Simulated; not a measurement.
# Charge states of Na_i in NaCl

A Na interstitial, placed in a void with 8 neighbours (Na_i) in NaCl (Fm3̄m), in a supercell of 54 atoms. The total energies were computed with PBEsol. Zero on the horizontal axis is the valence edge.

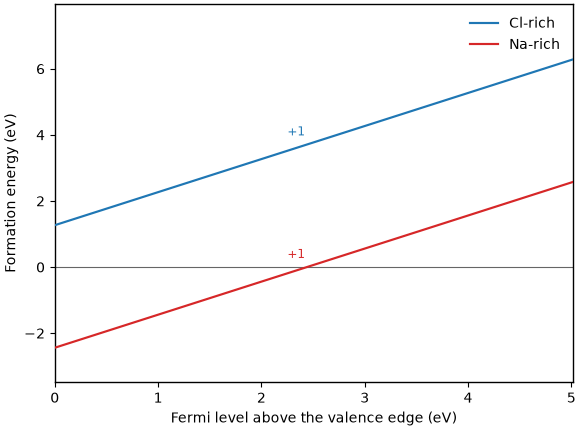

Of the charge states that were run, from +1 to −1, +1 is the lowest for every Fermi level in the gap, so no transition level lies there. Going from Cl-rich to Na-rich conditions lowers all formation energies by 3.71 eV and leaves the transition levels where they are. Under Na-rich conditions the energy falls below zero for some positions of the Fermi level, where the crystal would take up the defect by itself. Each limit is set by that element alone; where another compound of these elements is stable, the true range is narrower. Charge states from +1 to −1 were run. In charge state −1 carriers would sit in a band of the host, so it is left out. Only this site was run; in some charge states another one may be lower. Charged states carry corrections for the periodic images and the potential's zero, of up to 0.46 eV. The gap of 5.01 eV is that of PBEsol, which is as a rule too small; with a hybrid functional levels can move by an eV or more too.

Measured cost of this study's runs, whether or not they are used above, all on 4 threads of Arm Neoverse V2, shared host:

| run | level | formula | atoms | charge | k-mesh | cutoff | runs | wall time |
| --- | --- | --- | --- | --- | --- | --- | --- | --- |
| relaxation of atoms | PBEsol | Na28Cl27 | 55 | -1 | 1×1×1 | 420 eV | 1 | 51 s |
| relaxation of atoms | PBEsol, spin-polarised | Na28Cl27 | 55 | 0 | 1×1×1 | 420 eV | 1 | 1.7 min |
| relaxation of atoms | PBEsol | Na28Cl27 | 55 | +1 | 1×1×1 | 420 eV | 1 | 51 s |
| SCF | PBEsol | NaCl | 54 | 0 | 1×1×1 | 420 eV | 1 | 9.9 s |
| SCF and bands | PBEsol | NaCl | 2 | 0 | 9×9×9 | 420 eV | 2 | 0.63 to 0.64 s each |
| SCF, from a saved state | PBEsol | Na28Cl27 | 55 | -1 | 2×2×2 | 420 eV | 1 | 80 s |
| SCF, from a saved state | PBEsol, spin-polarised | Na28Cl27 | 55 | 0 | 2×2×2 | 420 eV | 2 | 2.9 min each |
| SCF and fields at the nuclei, from a saved state | PBEsol, spin-polarised | Na28Cl27 | 55 | 0 | 2×2×2 | 420 eV | 1 | 2.5 min |
| SCF, from a saved state | PBEsol | Na28Cl27 | 55 | +1 | 2×2×2 | 420 eV | 1 | 70 s |
| SCF | PBEsol | NaCl | 54 | 0 | 2×2×2 | 420 eV | 1 | 19 s |
| place-levels (post-processing) | PBEsol | Na28Cl27 | 55 | 0 | – | – | 1 | 0.31 s |

Each time is that of one step. Some steps read the files of earlier runs, which need not all be listed here.
